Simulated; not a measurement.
# Geometry relaxation, with input and output: Li3Nb2O6 (charge +1) (part 1 of 3)

- system: Li3Nb2O6 (defect cell, 11 atoms in the cell, total charge +1)
- method: DFT PBE, scalar-relativistic, plane waves, PAW, PAW set soft_1, no spin polarisation

The structure derives from an entry of the Crystallography Open Database.

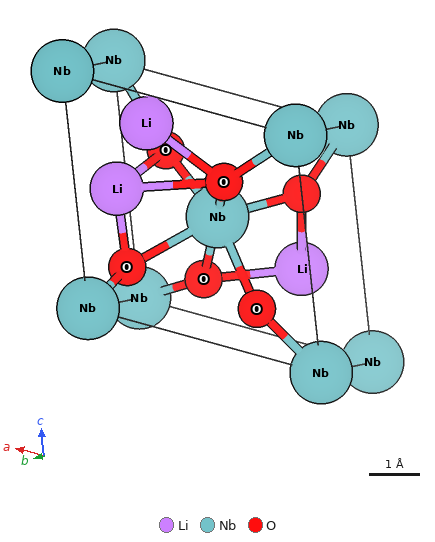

The structure as given in the input (ball-and-stick view of the reduced cell, seen at an oblique angle).

## Results in brief

| quantity | value |
| --- | --- |
| outcome | converged |
| electrons treated | 70 |
| free energy | −13145.5710 eV |
| Fermi energy | 9.106 eV |
| gap on the k-point mesh | 3.09 eV |
| pressure | 9.12 GPa |
| final volume | 109.00 Å³ |
| largest force (length of the vector) at the end | 0.004 eV/Å |
| hardware | 4 threads of Arm Neoverse N1, 98 GiB of memory available, shared host |
| wall time | 6.6 min (CPU time 26 min) |
| peak memory | 0.73 GiB |

## Notes

Warnings of the run: the SCF threshold is looser than advised for the printed stress.

## Input
```yaml
crystal:
  lattice:
    - [2.5949299914, 1.4981835291, 4.6726974601]
    - [-2.5949299914, 1.4981835291, 4.6726974601]
    - [0.0, -2.9963670581, 4.6726974601]
  atoms:
    - { symbol: Li, position: [0.2816176662, 0.2816176662, 0.2816176662] }
    - { symbol: Li, position: [0.7816176662, 0.7816176662, 0.7816176662] }
    - { symbol: Nb, position: [0.000479171, 0.000479171, 0.000479171] }
    - { symbol: Nb, position: [0.500479171, 0.500479171, 0.500479171] }
    - { symbol: O, position: [0.1105327098, 0.3579855023, 0.7210549507] }
    - { symbol: O, position: [0.7210549507, 0.1105327098, 0.3579855023] }
    - { symbol: O, position: [0.3579855023, 0.7210549507, 0.1105327098] }
    - { symbol: O, position: [0.2210549507, 0.8579855023, 0.6105327098] }
    - { symbol: O, position: [0.8579855023, 0.6105327098, 0.2210549507] }
    - { symbol: O, position: [0.6105327098, 0.2210549507, 0.8579855023] }
    - { symbol: Li, position: [0.4292481607, -0.0046119801, 0.084865779] }
total_charge: 1
basis:
  ecutwfc: 420
kpoints:
  mp_grid: { grid: [6, 6, 6] }
hamiltonian:
  xc: pbe
  pseudopotentials: { kind: paw, paw: { folder: soft_1 } }
scf:
  occupations: { method: gaussian, width: 0.05 }
output:
  forces: true
  stress: true
  eigenvalues: true
  write_density: true
  write_potential: true
  elf: true
  volumetric_format: npy
relax:
  adjacent_minimum: "off"
  f_tol: 0.03
  max_steps: 40
```

Launch command:
```bash
dft run input.yaml --threads 4 --pin off --max-ram 8192MiB --backend cpu --events-out ev --progress --plain --runs-dir out
```

## What the program printed
```
Warning: output.stress: scf.convergence.dr2_threshold = 1e-7 eV (the SCF's general default) is looser than the 1.1e-9 eV advised for a printed stress (1e-10 eV for each atom of the cell: 11). What an SCF threshold leaves in a stress goes as its square root, and in the free energy as the threshold itself, and one threshold admits the most on a small cell: of the crystals measured, under no hybrid functional and no lock of the moments, on runs that ended without the residual-converged pass, on stresses that held no estimate of that error, the worst erred by over 100 MPa in a component at 1e-7 eV an atom and by under 5 at 1e-10. Every solve of this run answers to scf.convergence.dr2_threshold, and the tensor of one is reported: a single SCF on the reported geometry and on this run's grids (its basis.xc_grid and basis.ecutrho_ratio typed), with scf.convergence.dr2_threshold at 1.1e-9 eV or tighter, prints it and tightens no other solve. Else set scf.convergence.dr2_threshold to 1.1e-9 eV or tighter. The threshold is an SCF's pass mark: one that does not reach it within its budget of iterations ends unconverged, or closes short of it on a stop that the run arms, and scf.convergence.dr2_threshold's page says what that costs each kind of run
Engine: dft, aarch64-unknown-linux-gnu
Pseudopotentials: kind: paw
Pseudopotential: Li, paw, valence charge 3, recommended cutoff 420 eV (normal), [file]
Pseudopotential: Nb, paw, valence charge 13, recommended cutoff 420 eV (normal), [file]
Pseudopotential: O, paw, valence charge 6, recommended cutoff 420 eV (normal), [file]
Functional definition: PBE
  parameter kappa = 0.804
  parameter beta = 0.06672455060314922
  exchange = pbe_x(kappa = kappa, mu = beta*pi^2/3)
  correlation = pbe_c(beta = beta)
Crystal: 11 atoms, lattice volume = 108.996 Å³
Basis set: ecut = 420 eV, 2139 PW (Γ), exchange–correlation on 80×80×80 points (8 copies of the dense FFT grid, shifted against one another)
Bands: 46, of which v1, the nominal top of the filled ones, is band 35 counted from 1 (34 counted from 0)
Symmetry: 1 space group operations
Space group: P1 (ITA 1), of the structure as read, at distance tolerance 4.8e-5 Å
k-points: 112 of 216 (time reversal used)
Non-local potential: Li, projectors of the file, l = 0: 3, l = 1: 2, l = 2: 1
Non-local potential: Nb, projectors of the file, l = 0: 3, l = 1: 2, l = 2: 2, l = 3: 1
Non-local potential: O, projectors of the file, l = 0: 2, l = 1: 2, l = 2: 1
PAW form: soft (Blöchl's): semilocal exchange-correlation on the pseudo side does not see the compensation charge
PAW one-centre angular grid: Li, 110 points (default); XC on 96 Gauss nodes
PAW one-centre angular grid: Nb, 590 points (default); XC on 64 Gauss nodes
PAW one-centre angular grid: O, 110 points (default); XC on 64 Gauss nodes
Initial density: superposition of atomic densities (chi_scale 0.1, normalization cell, long waves kept (reshape's long-wave potential 0.01 eV rms))
Initial wavefunctions: pseudopotential atomic-orbital guess
Functional: x = pbe(κ = 0.804, μ = 0.2195149727645171), c = pbe(β = 0.06672455060314922)
SCF iter   1: F=—  HF=-13146.779085 eV  |F-HF|=—  |Δ(HF+E_count)|=         —  Δρ=1.10e-1  dr2=1.31e1  ethr=3.10e-3  ⟨swp⟩=6.0  Hψ=20854  notcnv=0  defer=19
preconditioner: auto → Resta (q_TF=auto, 2.534 Å⁻¹)  ε∞=4.8  [insulator: Δε(μ)=4.118 eV  Ē_g=12.699 eV  σ=0.050 eV  W_gap=1.00  n_scr=26 (ndim 8)  ℏωp=24.6 eV  f_vac=0.000  D(μ)=0.00/eV (n_scr^D=0)  ε∞_Penn≈4.8]
SCF iter   2: F=—  HF=-13144.238798 eV  |F-HF|=—  |Δ(HF+E_count)|=    2.54e0  Δρ=4.94e-2  dr2=2.96e0  ethr=3.10e-3  ⟨swp⟩=2.0  Hψ=9408  notcnv=0  defer=560
SCF iter   3: F=—  HF=-13143.684498 eV  |F-HF|=—  |Δ(HF+E_count)|=   5.54e-1  Δρ=1.05e-2  dr2=1.36e-1  ethr=3.10e-3  ⟨swp⟩=2.0  Hψ=7280  notcnv=0  defer=560
SCF iter   4: F=—  HF=-13143.686970 eV  |F-HF|=—  |Δ(HF+E_count)|=   2.47e-3  Δρ=1.97e-3  dr2=4.80e-3  ethr=1.94e-4  ⟨swp⟩=2.8  Hψ=9915  notcnv=0  defer=560
SCF iter   5: F=—  HF=-13143.690637 eV  |F-HF|=—  |Δ(HF+E_count)|=   3.67e-3  Δρ=4.82e-4  dr2=3.51e-4  ethr=6.85e-6  ⟨swp⟩=2.0  Hψ=8371  notcnv=0  defer=560
SCF iter   6: F=—  HF=-13143.690894 eV  |F-HF|=—  |Δ(HF+E_count)|=   2.57e-4  Δρ=1.55e-4  dr2=2.73e-5  ethr=5.01e-7  ⟨swp⟩=2.0  Hψ=6864  notcnv=0  defer=560
SCF iter   7: F=-13143.690916 eV  HF=-13143.690914 eV  |F-HF|=1.32e-6  |Δ(HF+E_count)|=   2.04e-5  Δρ=3.36e-5  dr2=1.58e-6  ethr=3.21e-8  ⟨swp⟩=17.5  Hψ=48731  notcnv=0
SCF 1 converged in 7 iterations: F = -13143.690916 eV  dr2 = 1.58e-6
  greatest PAW one-centre occupation: 1.000 electrons in one spin orbital (limit 2), on the Li atom at site 10 (counted from 0), in its partial waves of l = 0
relax step   1: F+E_penalty+E_count = -13143.69091573 eV  Δ(F+E_penalty+E_count) = +0.000e0 eV  max|allowed force component| = 2.031e0 eV/Å  Δτ_max = 0.0000 Å  (7 SCF iters, dr2 threshold 2.25e-5 eV, accepted)
Initial density: handed on by an earlier stage of this run
Initial wavefunctions: those handed on with the density
iter 1 solved again at ethr=1.69e-4 eV; its pass at ethr=3.10e-3 eV (dr2=1.18e-1 eV) is discarded
SCF iter   1: F=—  HF=-13144.283062 eV  |F-HF|=—  |Δ(HF+E_count)|=         —  Δρ=1.45e-2  dr2=1.19e-1  ethr=1.69e-4  ⟨swp⟩=1.0  Hψ=17813  notcnv=0  defer=557
preconditioner: auto → Resta (q_TF=auto, 2.534 Å⁻¹)  ε∞=5.3  [insulator: Δε(μ)=3.300 eV  Ē_g=11.935 eV  σ=0.050 eV  W_gap=1.00  n_scr=26 (ndim 8)  ℏωp=24.6 eV  f_vac=0.020  D(μ)=0.00/eV (n_scr^D=0)  ε∞_Penn≈5.3]
SCF iter   2: F=—  HF=-13144.282898 eV  |F-HF|=—  |Δ(HF+E_count)|=   1.64e-4  Δρ=7.59e-3  dr2=3.34e-2  ethr=1.69e-4  ⟨swp⟩=2.9  Hψ=7756  notcnv=0  defer=557
SCF iter   3: F=—  HF=-13144.288275 eV  |F-HF|=—  |Δ(HF+E_count)|=   5.38e-3  Δρ=3.63e-3  dr2=1.36e-2  ethr=4.77e-5  ⟨swp⟩=2.0  Hψ=7869  notcnv=0  defer=557
SCF iter   4: F=—  HF=-13144.286303 eV  |F-HF|=—  |Δ(HF+E_count)|=   1.97e-3  Δρ=7.21e-4  dr2=5.45e-4  ethr=1.94e-5  ⟨swp⟩=2.0  Hψ=7046  notcnv=0  defer=557
SCF iter   5: F=—  HF=-13144.286398 eV  |F-HF|=—  |Δ(HF+E_count)|=   9.48e-5  Δρ=3.99e-4  dr2=1.43e-4  ethr=7.79e-7  ⟨swp⟩=2.0  Hψ=7100  notcnv=0  defer=557
SCF iter   6: F=—  HF=-13144.286387 eV  |F-HF|=—  |Δ(HF+E_count)|=   1.07e-5  Δρ=1.32e-4  dr2=1.46e-5  ethr=1.43e-7  ⟨swp⟩=14.9  Hψ=43567  notcnv=0
SCF iter   7: F=-13144.286397 eV  HF=-13144.286397 eV  |F-HF|=1.66e-7  |Δ(HF+E_count)|=   9.93e-6  Δρ=3.65e-5  dr2=1.53e-6  ethr=2.09e-8  ⟨swp⟩=11.1  Hψ=39121  notcnv=0
SCF 2 converged in 7 iterations: F = -13144.286397 eV  dr2 = 1.53e-6
  Residual-converged pass: ⟨swp⟩=1.0  Hψ=5601  notcnv=0  max |occ|·‖R‖ = 7.1e-9 eV (tolerance 1.0e-8 eV)  dr2=1.53e-6  dr2_onsite=5.77e-8  max |Δocc| = 0.0e0
relax step   2: F+E_penalty+E_count = -13144.28639699 eV  Δ(F+E_penalty+E_count) = -5.955e-1 eV  max|allowed force component| = 1.773e0 eV/Å  Δτ_max = 0.1363 Å  (7 SCF iters, dr2 threshold 1.00e-4 eV, accepted)
iter 1 solved again at ethr=7.41e-4 eV; its pass at ethr=3.10e-3 eV (dr2=5.19e-1 eV) is discarded
SCF iter   1: F=—  HF=-13144.942355 eV  |F-HF|=—  |Δ(HF+E_count)|=         —  Δρ=2.13e-2  dr2=5.16e-1  ethr=7.41e-4  ⟨swp⟩=1.0  Hψ=18352  notcnv=0  defer=550
preconditioner: auto → Resta (q_TF=auto, 2.534 Å⁻¹)  ε∞=5.3  [insulator: Δε(μ)=3.179 eV  Ē_g=11.908 eV  σ=0.050 eV  W_gap=1.00  n_scr=26 (ndim 8)  ℏωp=24.6 eV  f_vac=0.019  D(μ)=0.00/eV (n_scr^D=0)  ε∞_Penn≈5.3]
SCF iter   2: F=—  HF=-13144.896600 eV  |F-HF|=—  |Δ(HF+E_count)|=   4.58e-2  Δρ=1.15e-2  dr2=1.30e-1  ethr=7.37e-4  ⟨swp⟩=2.0  Hψ=7262  notcnv=0  defer=550
SCF iter   3: F=—  HF=-13144.890041 eV  |F-HF|=—  |Δ(HF+E_count)|=   6.56e-3  Δρ=5.46e-3  dr2=4.56e-2  ethr=1.86e-4  ⟨swp⟩=2.0  Hψ=7639  notcnv=0  defer=557
SCF iter   4: F=—  HF=-13144.883181 eV  |F-HF|=—  |Δ(HF+E_count)|=   6.86e-3  Δρ=1.25e-3  dr2=1.59e-3  ethr=6.51e-5  ⟨swp⟩=2.0  Hψ=7318  notcnv=0  defer=557
SCF iter   5: F=—  HF=-13144.883728 eV  |F-HF|=—  |Δ(HF+E_count)|=   5.47e-4  Δρ=8.46e-4  dr2=6.67e-4  ethr=2.26e-6  ⟨swp⟩=2.0  Hψ=8937  notcnv=0  defer=557
SCF iter   6: F=—  HF=-13144.883657 eV  |F-HF|=—  |Δ(HF+E_count)|=   7.11e-5  Δρ=2.37e-4  dr2=4.34e-5  ethr=1.43e-7  ⟨swp⟩=15.6  Hψ=46432  notcnv=0
SCF iter   7: F=-13144.883697 eV  HF=-13144.883697 eV  |F-HF|=1.68e-8  |Δ(HF+E_count)|=   3.99e-5  Δρ=5.83e-5  dr2=3.41e-6  ethr=6.21e-8  ⟨swp⟩=12.7  Hψ=43462  notcnv=0
SCF 3 converged in 7 iterations: F = -13144.883697 eV  dr2 = 3.41e-6
relax step   3: F+E_penalty+E_count = -13144.88369680 eV  Δ(F+E_penalty+E_count) = -5.973e-1 eV  max|allowed force component| = 8.451e-1 eV/Å  Δτ_max = 0.1945 Å  (7 SCF iters, dr2 threshold 1.00e-4 eV, accepted)
iter 1 solved again at ethr=2.05e-4 eV; its pass at ethr=3.10e-3 eV (dr2=1.43e-1 eV) is discarded
SCF iter   1: F=—  HF=-13145.098408 eV  |F-HF|=—  |Δ(HF+E_count)|=         —  Δρ=1.32e-2  dr2=1.43e-1  ethr=2.05e-4  ⟨swp⟩=1.0  Hψ=16822  notcnv=0  defer=551
preconditioner: auto → Resta (q_TF=auto, 2.534 Å⁻¹)  ε∞=5.3  [insulator: Δε(μ)=3.133 eV  Ē_g=11.888 eV  σ=0.050 eV  W_gap=1.00  n_scr=26 (ndim 8)  ℏωp=24.6 eV  f_vac=0.017  D(μ)=0.00/eV (n_scr^D=0)  ε∞_Penn≈5.3]
SCF iter   2: F=—  HF=-13145.112045 eV  |F-HF|=—  |Δ(HF+E_count)|=   1.36e-2  Δρ=7.42e-3  dr2=4.55e-2  ethr=2.05e-4  ⟨swp⟩=2.8  Hψ=8448  notcnv=0  defer=551
SCF iter   3: F=—  HF=-13145.120426 eV  |F-HF|=—  |Δ(HF+E_count)|=   8.38e-3  Δρ=4.39e-3  dr2=2.12e-2  ethr=6.50e-5  ⟨swp⟩=2.0  Hψ=8978  notcnv=0  defer=551
SCF iter   4: F=—  HF=-13145.116461 eV  |F-HF|=—  |Δ(HF+E_count)|=   3.96e-3  Δρ=7.49e-4  dr2=5.75e-4  ethr=3.03e-5  ⟨swp⟩=2.0  Hψ=7414  notcnv=0  defer=551
SCF iter   5: F=—  HF=-13145.116763 eV  |F-HF|=—  |Δ(HF+E_count)|=   3.02e-4  Δρ=2.97e-4  dr2=1.09e-4  ethr=8.22e-7  ⟨swp⟩=2.0  Hψ=8054  notcnv=0  defer=551
SCF iter   6: F=—  HF=-13145.116799 eV  |F-HF|=—  |Δ(HF+E_count)|=   3.61e-5  Δρ=1.96e-4  dr2=3.65e-5  ethr=1.43e-7  ⟨swp⟩=14.8  Hψ=43414  notcnv=0
SCF iter   7: F=-13145.116800 eV  HF=-13145.116799 eV  |F-HF|=9.20e-7  |Δ(HF+E_count)|=   1.77e-7  Δρ=4.41e-5  dr2=1.81e-6  ethr=5.22e-8  ⟨swp⟩=11.9  Hψ=43057  notcnv=0
SCF 4 converged in 7 iterations: F = -13145.116800 eV  dr2 = 1.81e-6
relax step   4: F+E_penalty+E_count = -13145.11680025 eV  Δ(F+E_penalty+E_count) = -2.331e-1 eV  max|allowed force component| = 8.195e-1 eV/Å  Δτ_max = 0.2000 Å  (7 SCF iters, dr2 threshold 1.00e-4 eV, accepted)
SCF iter   1: F=—  HF=-13145.295910 eV  |F-HF|=—  |Δ(HF+E_count)|=         —  Δρ=1.18e-2  dr2=1.19e-1  ethr=1.63e-3  ⟨swp⟩=3.7  Hψ=11063  notcnv=0  defer=545
preconditioner: auto → Resta (q_TF=auto, 2.534 Å⁻¹)  ε∞=5.3  [insulator: Δε(μ)=3.079 eV  Ē_g=11.852 eV  σ=0.050 eV  W_gap=1.00  n_scr=26 (ndim 8)  ℏωp=24.6 eV  f_vac=0.016  D(μ)=0.00/eV (n_scr^D=0)  ε∞_Penn≈5.3]
SCF iter   2: F=—  HF=-13145.304647 eV  |F-HF|=—  |Δ(HF+E_count)|=   8.74e-3  Δρ=6.53e-3  dr2=3.60e-2  ethr=1.71e-4  ⟨swp⟩=2.0  Hψ=6714  notcnv=0  defer=545
SCF iter   3: F=—  HF=-13145.310537 eV  |F-HF|=—  |Δ(HF+E_count)|=   5.89e-3  Δρ=3.64e-3  dr2=1.48e-2  ethr=5.15e-5  ⟨swp⟩=2.0  Hψ=8980  notcnv=0  defer=545
SCF iter   4: F=—  HF=-13145.307980 eV  |F-HF|=—  |Δ(HF+E_count)|=   2.56e-3  Δρ=6.95e-4  dr2=4.96e-4  ethr=2.12e-5  ⟨swp⟩=2.0  Hψ=7082  notcnv=0  defer=545
SCF iter   5: F=—  HF=-13145.308167 eV  |F-HF|=—  |Δ(HF+E_count)|=   1.87e-4  Δρ=3.25e-4  dr2=1.19e-4  ethr=7.08e-7  ⟨swp⟩=2.0  Hψ=8295  notcnv=0  defer=545
SCF iter   6: F=—  HF=-13145.308210 eV  |F-HF|=—  |Δ(HF+E_count)|=   4.27e-5  Δρ=2.17e-4  dr2=4.29e-5  ethr=1.43e-7  ⟨swp⟩=14.8  Hψ=44078  notcnv=0
SCF iter   7: F=-13145.308210 eV  HF=-13145.308209 eV  |F-HF|=1.53e-6  |Δ(HF+E_count)|=   7.17e-7  Δρ=4.63e-5  dr2=1.78e-6  ethr=6.13e-8  ⟨swp⟩=11.7  Hψ=42813  notcnv=0
SCF 5 converged in 7 iterations: F = -13145.308210 eV  dr2 = 1.78e-6
relax step   5: F+E_penalty+E_count = -13145.30821045 eV  Δ(F+E_penalty+E_count) = -1.914e-1 eV  max|allowed force component| = 6.415e-1 eV/Å  Δτ_max = 0.1902 Å  (7 SCF iters, dr2 threshold 1.00e-4 eV, accepted)
```
